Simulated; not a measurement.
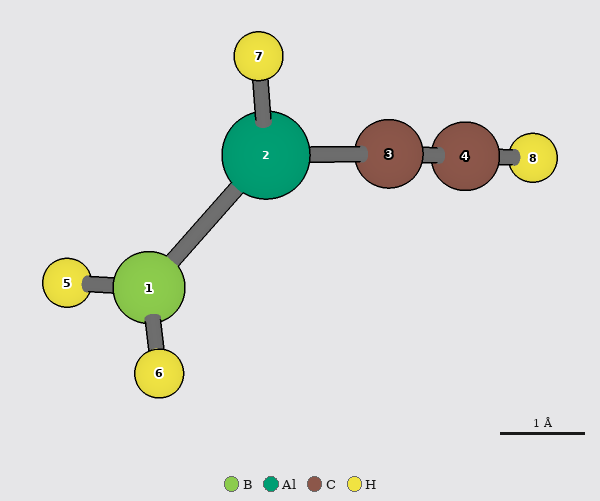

*The structure as given in the input (ball-and-stick view, seen at a tilt; atoms are numbered from 1 in the order of the input). Sticks mark near contacts.*

Bond lengths as drawn: Al–B 2.12 Å, Al–C 1.91 Å, Al–H 1.59 Å, B–H 1.20 Å, C–C 1.21 Å and C–H 1.07 Å.

# C₂H₄AlB: single-point calculation

The run: single-point calculation of C₂H₄AlB, SMILES [BH2][AlH][C]#C. Method and program: RKS PBE0-D4/def2-TZVPP.

The geometry is a minimum found at another level. The geometry comes from this level: PBE0-D4/def2-TZVP.

Input
```yaml
crystal:
  periodic: [false, false, false]
  atoms:
    - {symbol: B, position_ang: [-0.979071, 1.610333, -0.658909]}
    - {symbol: Al, position_ang: [0.732208, 0.397981, -0.379930]}
    - {symbol: C, position_ang: [0.523709, -1.251603, 0.565323]}
    - {symbol: C, position_ang: [0.346948, -2.287409, 1.168443]}
    - {symbol: H, position_ang: [-1.697463, 1.508070, -1.614251]}
    - {symbol: H, position_ang: [-1.310001, 2.455278, 0.125791]}
    - {symbol: H, position_ang: [2.184273, 0.768490, -0.905309]}
    - {symbol: H, position_ang: [0.199398, -3.201151, 1.698841]}
basis:
  gaussian: {orbitals: def2-TZVPP}
hamiltonian: {xc: pbe0, dispersion: d4}
output: {orbitals: {seedname: orbitals}}
```

Hardware: 2 threads of Arm Neoverse V2, 23 GiB of memory available, shared host.

Launch command:
```bash
dft run in.yaml --threads 2 --pin off --events-out ev --progress --plain --max-ram 4352MiB
```

Log
```
Functional definition: PBE0
  name "PBE0"
  cite "Adamo & Barone, J. Chem. Phys. 110, 6158 (1999) doi:10.1063/1.478522"
  cite "Perdew, Burke & Ernzerhof, Phys. Rev. Lett. 77, 3865 (1996) doi:10.1103/PhysRevLett.77.3865"
  parent pbe
  parameter a = 0.25
  parameter kappa = 0.804
  parameter beta = 0.06672455060314922
  exchange = (1 - a)*pbe_x(kappa = kappa, mu = beta*pi^2/3) + a*exact_x
  correlation = pbe_c(beta = beta)
1065 factors; their error is unknown
mean field evaluation 1: about -9397.6579 eV, gradient 4.7e1 eV
mean field evaluation 2: about -9395.1499 eV, gradient 5.3e1 eV
mean field evaluation 4: about -9403.3183 eV, gradient 3.5e0 eV
mean field evaluation 8: about -9403.3508 eV, gradient 2.9e-1 eV
mean field evaluation 16: about -9403.3610 eV, gradient 4.6e-5 eV
mean field -9403.36104604 eV, -345.5671446150 hartree, gradient 4.6e-5 eV, S^2 0.000000; 0 other end points of the search recorded, 0 dependent functions left out
reference -9403.36108221 eV, -345.5671459440 hartree; 17, 17 occupied and 174, 174 virtual orbitals, 1065 factors
Total energy: -9403.46922861 eV, -345.5711202511 hartree
```

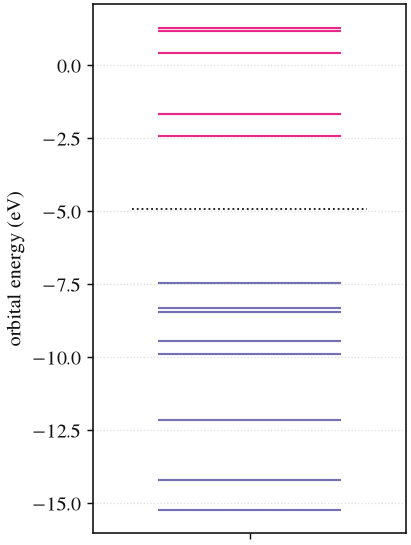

*Orbital energies near the frontier; the dotted line parts filled from empty levels, and levels within 0.02 eV of each other stand side by side.*

Highest filled −7.47 eV, lowest empty −2.41 eV, 5.06 eV apart.

Summary

- outcome: converged
- total energy: −9403.4692 eV
- mean-field energy: −9403.3611 eV
- dispersion energy: −0.1081 eV
- SCF solution under orbital rotations: stable
- HOMO: −7.47 eV
- LUMO: −2.41 eV
- wall time: 2 s (CPU time 3.8 s)
- peak memory: 0.31 GiB
